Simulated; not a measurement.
# Mg_Ga (0) in a 120-atom cell of Ga2O3 (C2/m)

Aim: the structure, spin and electronic states of Mg_Ga in Ga2O3 (C2/m) with charge 0. The model is a cell of 120 host atoms with 1 Ga taken out and 1 Mg put in.

Method: plane-wave PAW DFT, r2SCAN; relaxation and single points of a defect supercell.

### Step 1. The starting structure

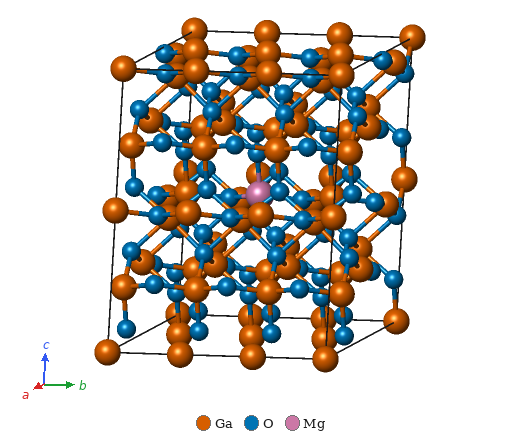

Start, viewed slightly off an axis; gallium orange, oxygen blue, magnesium pink. Bonds to atoms that aren't drawn are left out. Some periodic images of atoms are drawn too.

The cell holds 120 atoms: 47 Ga, 72 O and 1 Mg. Its edges and angles: a = 12.253 Å, b = 9.117 Å, c = 11.616 Å, α = 90.0°, β = 103.8°, γ = 90.0°. It derives from Ga2O3 (space group C2/m). Nearest the centre at fractional (0.591, 0.500, 0.397): Mg48 at 0.00 Å, O78 at 1.83 Å, O90 at 1.84 Å, O50 at 1.84 Å, O56 at 1.87 Å, Ga88 at 3.04 Å, Ga8 at 3.04 Å, Ga42 at 3.28 Å.

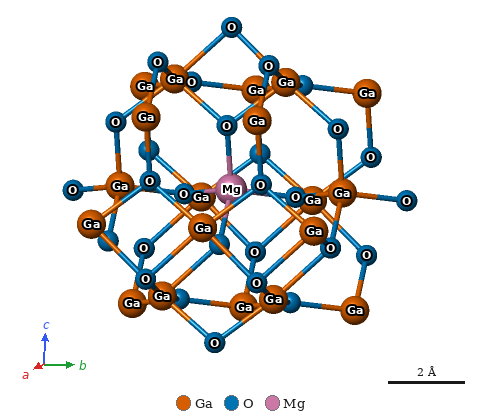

The atoms within 5 Å of the centre.

Screening for the image-charge correction: ε∞ = (4.07, 4.18, 4.18), ε0 = principal values (10.78, 10.83, 13.86), computed on the host (DFPT, PBEsol, on the r2SCAN cell), and a cell off the functional's own equilibrium shifts the ionic part.

The cell's shortest repeat is 9.1 Å.

The run is spin-polarised, with the moment locked to 1 μB.

### Step 2. Geometry, r2SCAN

Each atom starts 0.05 Å or so off its site in a random direction: a symmetric start keeps its symmetry, and would miss off-centre moves and Jahn–Teller distortions. Forces are taken at one point at (¼, ¼, ¼). The electron count is odd, so at least one spin is unpaired; this run locks the moment at 1 μB.

q0_M1.relax/input.yaml

```yaml
crystal:
  lattice:
    - [12.25319083, 0.0, -0.00523009]
    - [0.0, 9.11688287, 0.0]
    - [-2.76692459, 0.0, 11.28190484]
  atoms:
    - { symbol: Ga, position: [0.34129147, 0.0, 0.34277278] }
    - { symbol: Ga, position: [0.84129147, 0.16666667, 0.34277278] }
[... 2 atom lines left out ...]
    - { symbol: Ga, position: [0.4094761, 0.16666667, 0.10259635] }
[... 2 atom lines left out ...]
    - { symbol: Ga, position: [0.5905239, 0.16666667, 0.39740365] }
[... 1 atom line left out ...]
    - { symbol: O, position: [0.503746, 0.0, 0.37190185] }
[... 2 atom lines left out ...]
    - { symbol: O, position: [0.32666853, 0.16666667, 0.21823812] }
[... 2 atom lines left out ...]
    - { symbol: O, position: [0.67333147, 0.16666667, 0.28176188] }
[... 2 atom lines left out ...]
    - { symbol: O, position: [0.33580996, 0.16666667, 0.44544077] }
[... 18 atom lines left out ...]
    - { symbol: O, position: [0.66419004, 0.16666667, 0.55455923] }
[... 2 atom lines left out ...]
    - { symbol: Ga, position: [0.34129147, 0.33333333, 0.34277278] }
    - { symbol: Ga, position: [0.84129147, 0.5, 0.34277278] }
[... 1 atom line left out ...]
    - { symbol: Ga, position: [0.65870853, 0.33333333, 0.15722722] }
    - { symbol: Ga, position: [0.4094761, 0.5, 0.10259635] }
[... 2 atom lines left out ...]
    - { symbol: Mg, position: [0.5905239, 0.5, 0.39740365] }
[... 1 atom line left out ...]
    - { symbol: O, position: [0.503746, 0.33333333, 0.37190185] }
    - { symbol: O, position: [0.496254, 0.33333333, 0.12809815] }
[... 1 atom line left out ...]
    - { symbol: O, position: [0.32666853, 0.5, 0.21823812] }
    - { symbol: O, position: [0.82666853, 0.33333333, 0.21823812] }
[... 1 atom line left out ...]
    - { symbol: O, position: [0.67333147, 0.5, 0.28176188] }
[... 1 atom line left out ...]
    - { symbol: O, position: [0.66419004, 0.5, 0.05455923] }
    - { symbol: O, position: [0.33580996, 0.5, 0.44544077] }
    - { symbol: O, position: [0.83580996, 0.33333333, 0.44544077] }
[... 3 atom lines left out ...]
    - { symbol: Ga, position: [0.65870853, 0.33333333, 0.65722722] }
    - { symbol: Ga, position: [0.4094761, 0.5, 0.60259635] }
    - { symbol: Ga, position: [0.9094761, 0.33333333, 0.60259635] }
[... 4 atom lines left out ...]
    - { symbol: O, position: [0.496254, 0.33333333, 0.62809815] }
[... 2 atom lines left out ...]
    - { symbol: O, position: [0.82666853, 0.33333333, 0.71823812] }
[... 1 atom line left out ...]
    - { symbol: O, position: [0.67333147, 0.5, 0.78176188] }
[... 1 atom line left out ...]
    - { symbol: O, position: [0.66419004, 0.5, 0.55455923] }
[... 2 atom lines left out ...]
    - { symbol: Ga, position: [0.34129147, 0.66666667, 0.34277278] }
    - { symbol: Ga, position: [0.84129147, 0.83333333, 0.34277278] }
[... 1 atom line left out ...]
    - { symbol: Ga, position: [0.65870853, 0.66666667, 0.15722722] }
    - { symbol: Ga, position: [0.4094761, 0.83333333, 0.10259635] }
[... 2 atom lines left out ...]
    - { symbol: Ga, position: [0.5905239, 0.83333333, 0.39740365] }
[... 1 atom line left out ...]
    - { symbol: O, position: [0.503746, 0.66666667, 0.37190185] }
    - { symbol: O, position: [0.496254, 0.66666667, 0.12809815] }
[... 1 atom line left out ...]
    - { symbol: O, position: [0.32666853, 0.83333333, 0.21823812] }
    - { symbol: O, position: [0.82666853, 0.66666667, 0.21823812] }
[... 1 atom line left out ...]
    - { symbol: O, position: [0.67333147, 0.83333333, 0.28176188] }
[... 2 atom lines left out ...]
    - { symbol: O, position: [0.33580996, 0.83333333, 0.44544077] }
    - { symbol: O, position: [0.83580996, 0.66666667, 0.44544077] }
[... 3 atom lines left out ...]
    - { symbol: Ga, position: [0.65870853, 0.66666667, 0.65722722] }
[... 1 atom line left out ...]
    - { symbol: Ga, position: [0.9094761, 0.66666667, 0.60259635] }
[... 4 atom lines left out ...]
    - { symbol: O, position: [0.496254, 0.66666667, 0.62809815] }
[... 2 atom lines left out ...]
    - { symbol: O, position: [0.82666853, 0.66666667, 0.71823812] }
[... 3 atom lines left out ...]
    - { symbol: O, position: [0.66419004, 0.83333333, 0.55455923] }
[... 1 atom line left out ...]
    - { symbol: O, position: [0.83580996, 0.66666667, 0.94544077] }
  host:
    repeats: [1, 3, 2]
    atoms:
      - { symbol: Ga, position: [0.34129147, 0.0, 0.68554557] }
      - { symbol: Ga, position: [0.84129147, 0.5, 0.68554557] }
      # ... 18 more atoms of the perfect host
basis:
  ecutwfc: 500
  xc_grid: 2
hamiltonian:
  xc: r2scan
  pseudopotentials: { kind: paw, paw: { folder: soft_1 } }
kpoints:
  mp_grid: { grid: [1, 1, 1], shift: [0.25, 0.25, 0.25] }
magnetization:
  spin_polarized: true
  initial_magnetization: 1
  spin_locking: { lock_magnetization: hard }
scf:
  occupations: { method: fixed }
  max_iter: 100
output:
  forces: true
  charged_corrections:
    epsilon: [4.07, 4.18, 4.18]
    static_epsilon: [[11.02, 0.0, -0.83], [0.0, 10.83, 0.0], [-0.83, 0.0, 13.62]]
    defect_position: [0.590524, 0.5, 0.397404]
relax:
  f_tol: 0.02
  max_steps: 80
  random_displacement: { amplitude: 0.05, seed: 6408 }
checkpoint:
  write: "../q0_M1.relax.run"
  compress: false
  write_wavefunctions: true
  write_every: 100000
```

Launch:

```sh
> dft run input.yaml --threads 32 --pin off --max-ram 56524MiB --backend cuda --events-out ev --progress --plain --runs-dir out --max-vram 78GiB
```

Output:

```text
Warning: This run holds its total moment fixed (magnetization.spin_locking.lock_magnetization: hard) and mixes its density by anderson or broyden (scf.mixing.algorithm, typed or taken by auto). Slabs  [...]
Engine: dft, aarch64-unknown-linux-gnu
[...]
Pseudopotential: Ga, paw, valence charge 13, recommended cutoff 500 eV (meta_gga), soft_1/Ga.paw
Pseudopotential: O, paw, valence charge 6, recommended cutoff 500 eV (meta_gga), soft_1/O.paw
Pseudopotential: Mg, paw, valence charge 10, recommended cutoff 500 eV (meta_gga), soft_1/Mg.paw
Functional definition: r2SCAN
[...]
Crystal: 120 atoms, lattice volume = 1260.180 Å³
Basis set: ecut = 500 eV, 32007 PW (Γ), exchange–correlation on 180×144×180 points (8 copies of the dense FFT grid, shifted against one another)
Bands: 647, of which v1, the nominal top of the filled ones, is band 527 counted from 1 (526 counted from 0)
[...]
k-points: 1
[...]
Functional: x = r2scan, c = r2scan; τ floored in thin density (d = 2e-4 eV/Å³)
SCF iter   1: F=—  HF=-221091.872526 eV  |F-HF|=—  |Δ(HF+E_count)|=         —  Δρ=6.59e-2 (↑6.50e-2 ↓6.59e-2)  dr2=1.07e2  dr2_τ=1.97e0  dr2_m=7.84e-2  M=1.000 μB ∫|m|=1.057 μB  β_m=1.20  ethr=3.10e-3 [...]
[...]
spin=Collinear: Resta preconditioning applied to the charge; magnetization (m = ρ↑ − ρ↓) channel mixes plain (no charge-response kernel on spin).
SCF iter   2: F=—  HF=-221076.098603 eV  |F-HF|=—  |Δ(HF+E_count)|=    1.58e1  Δρ=4.40e-2 (↑4.40e-2 ↓4.40e-2)  dr2=4.71e1  dr2_τ=1.78e-1  dr2_m=7.66e-2  M=1.000 μB ∫|m|=1.215 μB  β_m=1.20  ethr=3.10e- [...]
[...]
SCF 1 converged in 19 iterations: F = -221066.649357 eV  dr2 = 1.63e-6
[...]
SCF 8 converged in 16 iterations: F = -221069.634251 eV  dr2 = 4.14e-9
[...]
SCF 9 converged in 2 iterations: F = -221069.634251 eV  dr2 = 2.81e-9
[...]
```

Elapsed: 27 s, on 1 × NVIDIA GB200 with 32 threads of Arm Neoverse V2, shared host; peak memory 4 GiB; 81 s of CPU time.

The steps of the relaxation:

```tsv
step	energy less that of the first step (eV)	largest force component (eV/Å)
1	0.0000	2.1640
2	-1.9916	1.1878
3	-2.8559	1.0211
4	-2.8832	0.4368
5	-2.9756	0.3286
6	-2.9835	0.0588
7	-2.9845	0.0284
8	-2.9849	0.0104
```

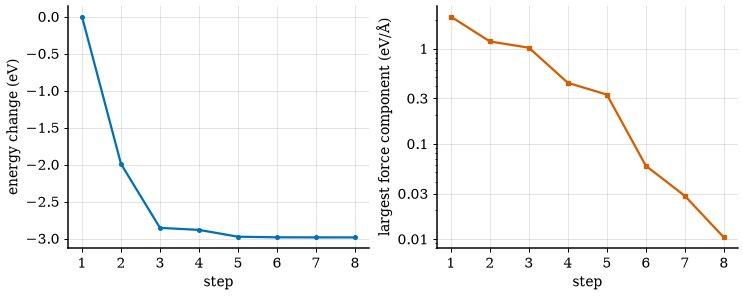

Energy and largest force along the relaxation.

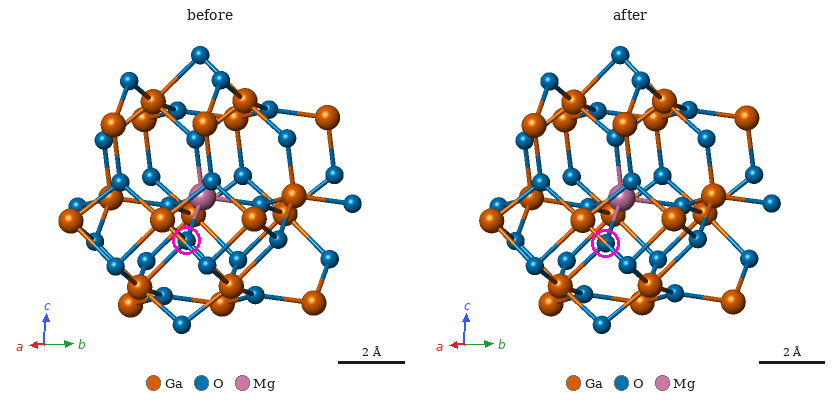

Before and after: the atoms that start within 5 Å of the centre. O56, which moves most, is ringed if it is among them.

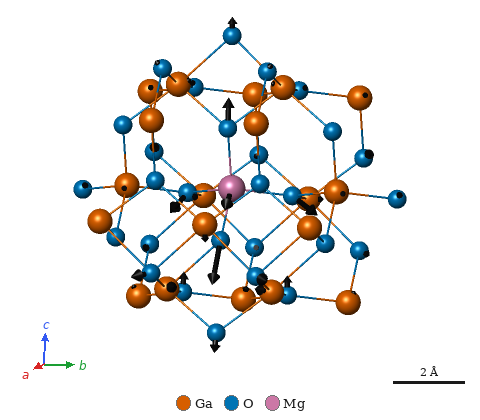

Displacements in the relaxation from the typed sites near the centre, exaggerated, the mean shift taken out; the longest in the cell stands for 0.12 Å.

The atoms that moved most (Å, from the sites as typed, ahead of the random displacement, the mean shift of all atoms taken out):

```tsv
atom	dx	dy	dz	length
O56	0.078	0.000	-0.091	0.120
O50	-0.033	-0.045	-0.047	0.073
O90	-0.034	0.045	-0.043	0.071
Mg48	0.053	0.000	-0.032	0.062
O78	-0.009	0.000	0.060	0.061
O54	0.036	-0.029	-0.004	0.047
O94	0.035	0.029	-0.004	0.046
Ga44	0.030	0.018	0.008	0.036
```

The largest force component ends at 0.0104 eV/Å, within the tolerance of 0.02 eV/Å. The energy fell by 2.98 eV, counted from the randomly displaced start.

Neighbours of Mg48 at the end:

```tsv
atom	distance (Å)
O78	1.908
O90	1.924
O50	1.925
O56	1.926
Ga88	3.043
Ga8	3.044
Ga42	3.227
O100	3.248
O60	3.248
```

### Step 3. Single point

Defect states can disperse in a cell of this size, so the energy is taken again at a 2×2×2 shifted mesh, on the relaxed structure. This run also reports how far each state near the gap is spread, and the spin density at the nuclei.

The sampling is now a 2×2×2 shifted mesh.

q0_M1.point/input.yaml

```yaml
crystal:
  checkpoint: "../q0_M1.relax.run"
  host: checkpoint
basis:
  ecutwfc: 500
  xc_grid: 2
hamiltonian:
  xc: r2scan
  pseudopotentials: { kind: paw, paw: { folder: soft_1 } }
kpoints:
  mp_grid: { grid: [2, 2, 2], shift: [0.5, 0.5, 0.5] }
magnetization:
  spin_polarized: true
  initial_magnetization: 1
  spin_locking: { lock_magnetization: hard }
scf:
  occupations: { method: fermi_dirac, width: 0.01 }
  max_iter: 100
output:
  forces: true
  eigenvalues: true
  charged_corrections:
    epsilon: [4.07, 4.18, 4.18]
    static_epsilon: [[11.02, 0.0, -0.83], [0.0, 10.83, 0.0], [-0.83, 0.0, 13.62]]
    defect_position: [0.590524, 0.5, 0.397404]
  eigenstates: { localisation: true }
  populations: true
  efg: {}
checkpoint:
  read: "../q0_M1.relax.run"
  write: "../q0_M1.point.run"
  compress: false
  write_wavefunctions: false
  write_every: 100000
```

Output:

```text
[...]
crystal.checkpoint: the structure is that of <dir>, a `relax` run, at its step 8: its result, under r2scan at a charge of 0 e; 120 atoms read, 0 with a starting moment; crystal.structure_sha256 for th [...]
[...]
Crystal: 120 atoms, lattice volume = 1260.180 Å³
Basis set: ecut = 500 eV, 32007 PW (Γ), exchange–correlation on 180×144×180 points (8 copies of the dense FFT grid, shifted against one another)
Bands: 647, of which v1, the nominal top of the filled ones, is band 527 counted from 1 (526 counted from 0)
[...]
k-points: 4 of 8 (time reversal used)
[...]
SCF 1 converged in 14 iterations: F = -221069.627331 eV  dr2 = 7.79e-9
[...]
SCF converged after 14 iterations
[...]
--- Löwdin populations: 120 sites ---
[...]
spilling = 0.002731 (of n_electrons = 1053.000000)
[...]
```

The job ended after 17 s (1 × NVIDIA GB200 with 32 threads; peak memory 5.3 GiB).

Under r2SCAN at a 2×2×2 shifted mesh the largest force component on this structure is 0.02 eV/Å.

States next to the filling edge at the first k-point, on the run's own zero (eigenstates.tsv). The participation number counts the atoms that a state is spread over, of 120; bands count from 0.

```tsv
spin	band	energy (eV)	occupation	participation	largest share on	share
down	520	7.453	1.00	11.0	O10	0.18
down	521	7.462	1.00	31.3	O89	0.07
down	522	7.484	1.00	39.8	O29	0.06
down	523	7.504	1.00	46.5	O112	0.05
down	524	7.609	1.00	12.0	O78	0.24
down	525	7.660	0.97	8.1	O50	0.23
down	526	7.728	0.04	10.8	O50	0.18
down	527	11.566	0.00	116.5	Ga107	0.01
down	528	12.374	0.00	113.9	Ga108	0.02
down	529	12.546	0.00	114.9	Ga26	0.01
down	530	13.198	0.00	110.4	Ga106	0.01
up	521	7.388	1.00	39.5	O58	0.05
up	522	7.442	1.00	41.7	O78	0.04
up	523	7.452	1.00	32.6	O69	0.06
up	524	7.466	1.00	15.7	O10	0.14
up	525	7.476	1.00	37.6	O29	0.05
up	526	7.538	1.00	57.2	O78	0.04
up	527	11.557	0.00	116.5	Ga107	0.01
up	528	12.363	0.00	114.2	Ga108	0.01
up	529	12.533	0.00	115.1	Ga85	0.01
up	530	13.190	0.00	110.7	Ga106	0.01
up	531	13.523	0.00	104.0	Ga66	0.02
```

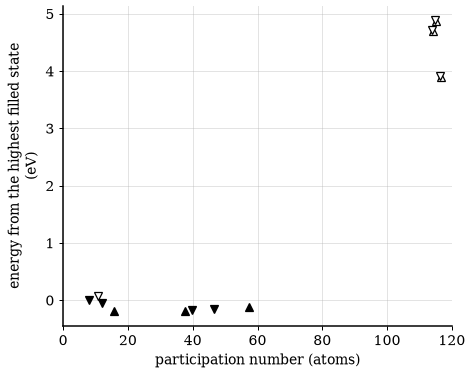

States next to the filling edge at the first k-point: energy against spread. Filled marks are occupied, open marks empty; triangles up and down are the spins.

Under r2SCAN at the first k-point of a 2×2×2 shifted mesh, the highest filled state is spin down, spread over 8 of 120 atoms, and the lowest empty one, 0.07 eV above it, is spin down, spread over 11 of 120 atoms.

The largest moments in the atoms' spheres: O50 0.17, O90 0.16, O78 0.11, O51 0.07, O91 0.07, O59 0.04 μB.

Isotropic hyperfine couplings from the contact spin densities (Fermi contact term with core polarisation, no dipolar part), the largest:

```tsv
atom	isotope	distance from the centre (Å)	contact spin density (e/Å³)	A (MHz)
Ga8	69Ga	3.04	-0.226	-36.0
Ga88	69Ga	3.04	-0.217	-34.6
Ga41	69Ga	3.35	-0.213	-34.0
Ga81	69Ga	3.35	-0.207	-32.9
Ga45	69Ga	3.61	-0.196	-31.2
Ga64	69Ga	3.30	-0.139	-22.1
Ga104	69Ga	3.30	-0.139	-22.1
O50	17O	1.90	0.200	-18.0
O90	17O	1.90	0.190	-17.1
Ga5	69Ga	4.72	-0.0887	-14.1
```

From the caveats of place-levels on the r2SCAN run of this state at a 2×2×2 shifted mesh, each cut to its opening words:

- charge 0 (1 μB): flagged: stability check not made

### Step 4. Summary of results

- charge: 0
- total moment: 1.00 μB, locked in the input
- energy gained in the first finished relaxation of this state as set up: 2.98 eV, from the randomly displaced start
- largest displacement from the ideal sites: 0.12 Å
- neighbours of Mg48: O 1.91, O 1.92, O 1.92, O 1.93, Ga 3.04, Ga 3.04 Å
- move of Mg48 off its site: 0.06 Å
- highest filled state at the first k-point: spin down, spread over 8 of 120 atoms
- lowest empty state at the first k-point: 0.07 eV above it, spin down, spread over 11 of 120 atoms
- largest moment in an atom's sphere: 0.17 μB on O50; 1 other comes within a tenth of that
- largest contact hyperfine coupling: -36 MHz (69Ga, Ga8)

At charge 0 the cell relaxes by 2.98 eV from its start (a figure that depends in part on that start) in its first finished relaxation; after the last one (r2SCAN) atoms stand up to 0.12 Å from the ideal sites; at the first k-point the highest filled state is spread over 8 of 120 atoms and the lowest empty one lies 0.07 eV above it. place-levels (r2SCAN) holds charge 0 at 1 μB, and puts (+1/0) at -0.05 eV and (0/−1) at 0.28 eV above the valence top, with a gap of 3.04 eV. The energy fell by 2.985 eV from the randomly displaced start; against the sites as typed, O56 ends farthest off, by 0.12 Å, once the mean shift is taken out. Keep in mind: r2SCAN makes the gap too small and tends to spread out bound carriers.

[Logs are printed without paths, hosts, clocks, repeated set-up lines and the standing remarks that a program may print on its own settings, such as how far it seeks lower states.]

[Hosts, paths, dates, database ids (printed as entryN), source tags and the programs' standing remarks are cut or masked in the printed files.]

[A defect's name tells the site on which it was built; relaxed atoms can leave that site.]

[For some hosts the program warned that the k-mesh of the response run may be too coarse for force constants and the static dielectric constant; such warnings are not shown here.]
